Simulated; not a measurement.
# CH8BGaSi: one molecule under many settings

How do the results and run time of CH8BGaSi respond when the settings are drawn wide?

Computed with an electronic-structure code, Gaussian basis. Level: the settings change from run to run.

## 1. The relaxed structure

The geometry comes from an earlier relaxation with PBE0-D4 in a triple-zeta def2 set; it is a stationary point, not always the lowest conformer.

SMILES `[BH2][GaH][SiH2]C`, 12 atoms, charge 0, spin multiplicity 1.

Atoms are counted from 1 here; the program's logs count them from 0.

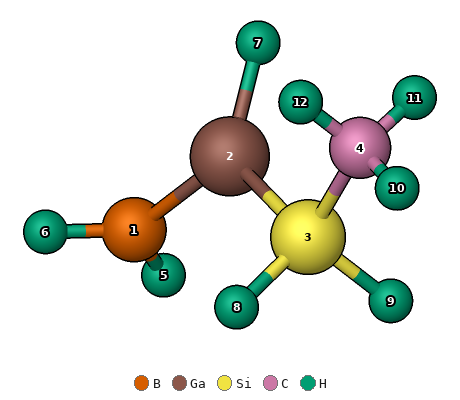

The geometry (boron orange, gallium brown, silicon yellow, carbon pink, hydrogen teal); atoms are numbered from 1 in the order of the file.

## 2. B2GP-PLYP/cc-pVTZ-DK

Set apart from the defaults: multiplicity 3, density fitting with cc-pVTZ-jkfit.

Input file in.yaml:

```yaml
crystal:
  periodic: [false, false, false]
  atoms:
    - {symbol: B, position_ang: [-0.833904, 2.959587, 0.527461]}
    - {symbol: Ga, position_ang: [0.382938, 1.352087, 0.107117]}
    - {symbol: Si, position_ang: [-0.472409, -0.877797, -0.308235]}
    - {symbol: C, position_ang: [0.818486, -2.237795, -0.163211]}
    - {symbol: H, position_ang: [-1.314897, 3.639802, -0.334684]}
    - {symbol: H, position_ang: [-1.136506, 3.249316, 1.650945]}
    - {symbol: H, position_ang: [1.951981, 1.520019, 0.009873]}
    - {symbol: H, position_ang: [-1.617239, -1.179055, 0.602119]}
    - {symbol: H, position_ang: [-1.037725, -0.877537, -1.693170]}
    - {symbol: H, position_ang: [0.386980, -3.212578, -0.401846]}
    - {symbol: H, position_ang: [1.649756, -2.052776, -0.846849]}
    - {symbol: H, position_ang: [1.222540, -2.283273, 0.850489]}
basis:
  gaussian: {orbitals: cc-pVTZ-DK, fitting: {mean_field: cc-pVTZ-jkfit}}
magnetization: {spin_polarized: true, initial_magnetization: 2}
hamiltonian: {xc: {name: B2GP-PLYP}}
output: {forces: true}
```

Run with:

```
$ dft run in.yaml --threads 4 --pin off --events-out ev --progress --plain --max-ram 10444MiB
```

What it wrote (excerpt; [...] marks lines left out):

```text
Functional definition: B2GP-PLYP
  name "B2GP-PLYP"
  cite "Karton, Tarnopolsky, Lamère, Schatz & Martin, J. Phys. Chem. A 112, 12868 (2008) doi:10.1021/jp801805p"
  cite "Becke, Phys. Rev. A 38, 3098 (1988) doi:10.1103/PhysRevA.38.3098"
  cite "Lee, Yang & Parr, Phys. Rev. B 37, 785 (1988) doi:10.1103/PhysRevB.37.785"
[...]
726 factors; integrals over basis functions are off by at most 7.4e-1 eV
[...]
mean field -62602.44868374 eV, -2300.5975556636 hartree, gradient 8.7e-6 eV, S^2 2.018015; 3 other end points of the search recorded, 0 dependent functions left out
16 core orbitals not correlated: weight in the atoms' cores, before any rotation towards them, 1.000 or more for the frozen orbitals, at most 0.000 for the correlated occupied ones
reference -62602.44883730 eV, -2300.5975613068 hartree; 17, 15 occupied and 216, 218 virtual orbitals, 726 factors
second order -17.84371799 eV of doubles, -0.00000000 eV of singles
[...]
Total energy: -62608.87257578 eV, -2300.8336293417 hartree
Relativity: scalar
Atom 0 at    -0.833904     2.959587     0.527461 Å, force    -1.616916     1.746110     0.475751 eV/Å
Atom 1 at     0.382938     1.352087     0.107117 Å, force     0.899589    -0.294809    -0.119093 eV/Å
Atom 2 at    -0.472409    -0.877797    -0.308235 Å, force    -1.054825    -0.581597    -0.128972 eV/Å
Atom 3 at     0.818486    -2.237795    -0.163211 Å, force     0.435292     0.114584     0.103545 eV/Å
Atom 4 at    -1.314897     3.639802    -0.334684 Å, force     0.599613    -0.687738    -0.621662 eV/Å
Atom 5 at    -1.136506     3.249316     1.650945 Å, force     0.660842    -0.863848     0.205859 eV/Å
Atom 6 at     1.951981     1.520019     0.009873 Å, force    -0.111291     0.191066     0.042743 eV/Å
Atom 7 at    -1.617239    -1.179055     0.602119 Å, force     0.213329     0.141103    -0.071877 eV/Å
Atom 8 at    -1.037725    -0.877537    -1.693170 Å, force     0.157897     0.144389     0.157155 eV/Å
Atom 9 at     0.386980    -3.212578    -0.401846 Å, force    -0.043965     0.198303     0.007793 eV/Å
Atom 10 at     1.649756    -2.052776    -0.846849 Å, force    -0.094233    -0.080412     0.100831 eV/Å
Atom 11 at     1.222540    -2.283273     0.850489 Å, force    -0.045332    -0.027153    -0.152073 eV/Å
Dipole moment:     0.338440    -0.780373    -0.123925 e Å
```

It took 18 s on 4 threads of INTEL XEON PLATINUM 8581C at 2.30GHz, shared host; peak memory 1.1 GiB.

Largest force 2.427 eV/Å, dipole 4.13 D, ⟨S²⟩ 2.018.

## 3. r2SCAN/def2-TZVPP

Options: multiplicity 3, a grid of angular degree 23, rVV10 dispersion.

in.yaml: that of step 2 with these lines changed.

```diff
@@ -16,5 +16,5 @@
 basis:
-  gaussian: {orbitals: cc-pVTZ-DK, fitting: {mean_field: cc-pVTZ-jkfit}}
+  gaussian: {orbitals: def2-TZVPP, final_grid: {core_spheres: 8, valence_spheres: 7, degree: 23}}
 magnetization: {spin_polarized: true, initial_magnetization: 2}
-hamiltonian: {xc: {name: B2GP-PLYP}}
+hamiltonian: {xc: {name: r2SCAN}, dispersion: rvv10}
 output: {forces: true}
```

Launched as before.

What it wrote (excerpt; [...] marks lines left out):

```text
Functional definition: r2SCAN+rVV10
  name "r2SCAN+rVV10"
  cite "Furness, Kaplan, Ning, Perdew & Sun, J. Phys. Chem. Lett. 11, 8208 (2020) doi:10.1021/acs.jpclett.0c02405"
  cite "Furness, Kaplan, Ning, Perdew & Sun, J. Phys. Chem. Lett. 11, 9248 (2020) doi:10.1021/acs.jpclett.0c03077"
  cite "Vydrov & Van Voorhis, J. Chem. Phys. 133, 244103 (2010) doi:10.1063/1.3521275"
  cite "Sabatini, Gorni & de Gironcoli, Phys. Rev. B 87, 041108(R) (2013) doi:10.1103/PhysRevB.87.041108"
  cite "Ning et al., Phys. Rev. B 106, 075422 (2022) doi:10.1103/PhysRevB.106.075422"
  parent "r2scan"
[...]
1477 factors; their error is unknown
[...]
mean field -62091.60410830 eV, -2281.8243637792 hartree, gradient 1.1e-5 eV, S^2 2.014543; 5 other end points of the search recorded, 0 dependent functions left out
[...]
Atom 2 at    -0.472409    -0.877797    -0.308235 Å, force    -0.817620    -0.619956    -0.048395 eV/Å
Atom 3 at     0.818486    -2.237795    -0.163211 Å, force     0.284119     0.298500     0.086219 eV/Å
Atom 4 at    -1.314897     3.639802    -0.334684 Å, force     0.494640    -0.529690    -0.718272 eV/Å
Atom 5 at    -1.136506     3.249316     1.650945 Å, force     0.565217    -0.768021     0.371069 eV/Å
Atom 6 at     1.951981     1.520019     0.009873 Å, force     0.054563     0.175240     0.021822 eV/Å
Atom 7 at    -1.617239    -1.179055     0.602119 Å, force     0.104586     0.106011    -0.009099 eV/Å
Atom 8 at    -1.037725    -0.877537    -1.693170 Å, force     0.097840     0.150517     0.041389 eV/Å
Atom 9 at     0.386980    -3.212578    -0.401846 Å, force    -0.111228     0.063805    -0.026913 eV/Å
Atom 10 at     1.649756    -2.052776    -0.846849 Å, force     0.014177    -0.060736     0.016646 eV/Å
Atom 11 at     1.222540    -2.283273     0.850489 Å, force     0.006678    -0.036408    -0.027312 eV/Å
Dipole moment:     0.336484    -0.797248    -0.124194 e Å
```

Wall time 9.5 s (4 threads of INTEL XEON PLATINUM 8581C at 2.30GHz, shared host).

Largest force 1.942 eV/Å, dipole 4.20 D, ⟨S²⟩ 2.015.

## 4. r2SCANh/6-31G*

Options: unrestricted orbitals, high accuracy.

in.yaml: that of step 3 with these lines changed.

```diff
@@ -16,5 +16,6 @@
 basis:
-  gaussian: {orbitals: def2-TZVPP, final_grid: {core_spheres: 8, valence_spheres: 7, degree: 23}}
-magnetization: {spin_polarized: true, initial_magnetization: 2}
-hamiltonian: {xc: {name: r2SCAN}, dispersion: rvv10}
+  gaussian: {orbitals: "6-31G*"}
+magnetization: {spin_polarized: true, initial_magnetization: 0}
+hamiltonian: {xc: {name: r2SCANh}}
+accuracy: high
 output: {forces: true}
```

Launched as before.

What it wrote (excerpt; [...] marks lines left out):

```text
Functional definition: r2SCANh
  name "r2SCANh"
  cite "Bursch, Neugebauer, Ehlert & Grimme, J. Chem. Phys. 156, 134105 (2022) doi:10.1063/5.0086040"
  cite "Furness, Kaplan, Ning, Perdew & Sun, J. Phys. Chem. Lett. 11, 8208 (2020) doi:10.1021/acs.jpclett.0c02405"
  cite "Furness, Kaplan, Ning, Perdew & Sun, J. Phys. Chem. Lett. 11, 9248 (2020) doi:10.1021/acs.jpclett.0c03077"
  parent r2scan
[...]
2207 factors; integrals over basis functions are off by at most 8.6e-9 eV
[...]
mean field -62087.32812961 eV, -2281.6672244605 hartree, gradient 5.2e-8 eV, S^2 0.000000; 0 other end points of the search recorded, 0 dependent functions left out
[...]
reference -62087.32813320 eV, -2281.6672245924 hartree; 32, 32 occupied and 68, 68 virtual orbitals, 2207 factors
Total energy: -62087.32813320 eV, -2281.6672245924 hartree
[...]
Atom 2 at    -0.472409    -0.877797    -0.308235 Å, force    -0.043117     0.163707     0.002016 eV/Å
Atom 3 at     0.818486    -2.237795    -0.163211 Å, force     0.023422    -0.031416     0.003127 eV/Å
Atom 4 at    -1.314897     3.639802    -0.334684 Å, force    -0.006161     0.004186    -0.008270 eV/Å
Atom 5 at    -1.136506     3.249316     1.650945 Å, force    -0.005465     0.000625     0.010519 eV/Å
Atom 6 at     1.951981     1.520019     0.009873 Å, force    -0.032009    -0.012504    -0.001015 eV/Å
Atom 7 at    -1.617239    -1.179055     0.602119 Å, force    -0.016072    -0.001072    -0.001547 eV/Å
Atom 8 at    -1.037725    -0.877537    -1.693170 Å, force    -0.012217     0.000703    -0.004604 eV/Å
Atom 9 at     0.386980    -3.212578    -0.401846 Å, force    -0.005498    -0.078744    -0.011451 eV/Å
Atom 10 at     1.649756    -2.052776    -0.846849 Å, force     0.058106    -0.008597    -0.034652 eV/Å
Atom 11 at     1.222540    -2.283273     0.850489 Å, force     0.037055    -0.023209     0.053745 eV/Å
Dipole moment:     0.060815    -0.077505     0.032875 e Å
```

Wall time 7.5 s (4 threads of INTEL XEON PLATINUM 8581C at 2.30GHz, shared host); peak memory 0.91 GiB.

Largest force 0.169 eV/Å, dipole 0.50 D, ⟨S²⟩ 0.000.

## 5. PBE0/pcseg-2

Options: the search for lower states set to full.

in.yaml: that of step 4 with these lines changed.

```diff
@@ -16,6 +16,5 @@
 basis:
-  gaussian: {orbitals: "6-31G*"}
-magnetization: {spin_polarized: true, initial_magnetization: 0}
-hamiltonian: {xc: {name: r2SCANh}}
-accuracy: high
+  gaussian: {orbitals: pcseg-2}
+hamiltonian: {xc: {name: PBE0}}
+scf: {lower_state_search: full}
 output: {forces: true}
```

Same command.

What it wrote (excerpt; [...] marks lines left out):

```text
Functional definition: PBE0
  name "PBE0"
  cite "Adamo & Barone, J. Chem. Phys. 110, 6158 (1999) doi:10.1063/1.478522"
  cite "Perdew, Burke & Ernzerhof, Phys. Rev. Lett. 77, 3865 (1996) doi:10.1103/PhysRevLett.77.3865"
  parent pbe
[...]
1453 factors; their error is unknown
[...]
mean field -62087.50531207 eV, -2281.6737357958 hartree, gradient 3.4e-5 eV, S^2 0.000000; 0 other end points of the search recorded, 0 dependent functions left out
[...]
reference -62087.50536557 eV, -2281.6737377622 hartree; 32, 32 occupied and 217, 217 virtual orbitals, 1453 factors
Total energy: -62087.50536557 eV, -2281.6737377622 hartree
Atom 0 at    -0.833904     2.959587     0.527461 Å, force    -0.013961     0.021479     0.006013 eV/Å
Atom 1 at     0.382938     1.352087     0.107117 Å, force     0.044211     0.044994     0.001727 eV/Å
Atom 2 at    -0.472409    -0.877797    -0.308235 Å, force    -0.016908    -0.031948    -0.006835 eV/Å
Atom 3 at     0.818486    -2.237795    -0.163211 Å, force     0.022752    -0.026885     0.004000 eV/Å
Atom 4 at    -1.314897     3.639802    -0.334684 Å, force     0.012274    -0.015495     0.011515 eV/Å
Atom 5 at    -1.136506     3.249316     1.650945 Å, force     0.009135    -0.009527    -0.018048 eV/Å
Atom 6 at     1.951981     1.520019     0.009873 Å, force    -0.050550    -0.003467     0.002649 eV/Å
Atom 7 at    -1.617239    -1.179055     0.602119 Å, force     0.006605     0.005825    -0.004921 eV/Å
Atom 8 at    -1.037725    -0.877537    -1.693170 Å, force     0.003377     0.005427     0.007034 eV/Å
Atom 9 at     0.386980    -3.212578    -0.401846 Å, force     0.013461     0.022813     0.006356 eV/Å
Atom 10 at     1.649756    -2.052776    -0.846849 Å, force    -0.021069    -0.009364     0.018481 eV/Å
Atom 11 at     1.222540    -2.283273     0.850489 Å, force    -0.009327    -0.003852    -0.027971 eV/Å
Dipole moment:     0.069715    -0.069486     0.034236 e Å
```

It took 2.9 s on 4 threads of INTEL XEON PLATINUM 8581C at 2.30GHz, shared host; peak memory 0.71 GiB.

Largest force 0.063 eV/Å, dipole 0.50 D.

## 6. r2SCANh/def2-SVP

This run has coordinates scaled by 0.92, D4 dispersion.

Input file in.yaml:

```yaml
crystal:
  periodic: [false, false, false]
  atoms:
    - {symbol: B, position_ang: [-0.767192, 2.722820, 0.485264]}
    - {symbol: Ga, position_ang: [0.352303, 1.243920, 0.098548]}
    - {symbol: Si, position_ang: [-0.434617, -0.807573, -0.283576]}
    - {symbol: C, position_ang: [0.753007, -2.058771, -0.150154]}
    - {symbol: H, position_ang: [-1.209705, 3.348618, -0.307909]}
    - {symbol: H, position_ang: [-1.045585, 2.989370, 1.518869]}
    - {symbol: H, position_ang: [1.795822, 1.398417, 0.009083]}
    - {symbol: H, position_ang: [-1.487860, -1.084730, 0.553949]}
    - {symbol: H, position_ang: [-0.954707, -0.807334, -1.557717]}
    - {symbol: H, position_ang: [0.356022, -2.955572, -0.369699]}
    - {symbol: H, position_ang: [1.517776, -1.888554, -0.779101]}
    - {symbol: H, position_ang: [1.124737, -2.100611, 0.782450]}
basis:
  gaussian: {orbitals: def2-SVP}
hamiltonian: {xc: {name: r2SCANh}, dispersion: d4}
output: {forces: true}
```

Launched as before.

What it wrote (excerpt; [...] marks lines left out):

```text
Functional definition: r2SCANh
  name "r2SCANh"
  cite "Bursch, Neugebauer, Ehlert & Grimme, J. Chem. Phys. 156, 134105 (2022) doi:10.1063/5.0086040"
  cite "Furness, Kaplan, Ning, Perdew & Sun, J. Phys. Chem. Lett. 11, 8208 (2020) doi:10.1021/acs.jpclett.0c02405"
  cite "Furness, Kaplan, Ning, Perdew & Sun, J. Phys. Chem. Lett. 11, 9248 (2020) doi:10.1021/acs.jpclett.0c03077"
  parent r2scan
[...]
1185 factors; integrals over basis functions are off by at most 1.3e-3 eV
[...]
mean field -62083.02560202 eV, -2281.5091094880 hartree, gradient 2.1e-5 eV, S^2 0.000000; 0 other end points of the search recorded, 0 dependent functions left out
[...]
reference -62083.02561357 eV, -2281.5091099127 hartree; 32, 32 occupied and 86, 86 virtual orbitals, 1185 factors
Total energy: -62083.09210430 eV, -2281.5115534017 hartree
[...]
Atom 2 at    -0.434617    -0.807573    -0.283576 Å, force    -0.201338     1.319961     0.233867 eV/Å
Atom 3 at     0.753007    -2.058771    -0.150154 Å, force    -0.296406     0.239850    -0.039409 eV/Å
Atom 4 at    -1.209705     3.348618    -0.307909 Å, force    -1.341582     1.850143    -2.290754 eV/Å
Atom 5 at    -1.045585     2.989370     1.518869 Å, force    -0.861359     0.803690     3.011602 eV/Å
Atom 6 at     1.795822     1.398417     0.009083 Å, force     2.123888     0.179158    -0.142137 eV/Å
Atom 7 at    -1.487860    -1.084730     0.553949 Å, force    -2.304817    -0.539565     1.778431 eV/Å
Atom 8 at    -0.954707    -0.807334    -1.557717 Å, force    -1.141965     0.097286    -2.712809 eV/Å
Atom 9 at     0.356022    -2.955572    -0.369699 Å, force    -1.591470    -3.755597    -0.895378 eV/Å
Atom 10 at     1.517776    -1.888554    -0.779101 Å, force     3.212226     0.647435    -2.587954 eV/Å
Atom 11 at     1.124737    -2.100611     0.782450 Å, force     1.591418    -0.229600     3.848323 eV/Å
Dipole moment:     0.091692    -0.150173     0.020979 e Å
```

It took 1.8 s on 4 threads of INTEL XEON PLATINUM 8581C at 2.30GHz, shared host.

Largest force 4.176 eV/Å, dipole 0.85 D.

[end of part 1 of 2]

Hardware used for the timed runs behind this: 4 threads of Intel Xeon Platinum 8581C. The machines were shared with other jobs. The program was a development build.
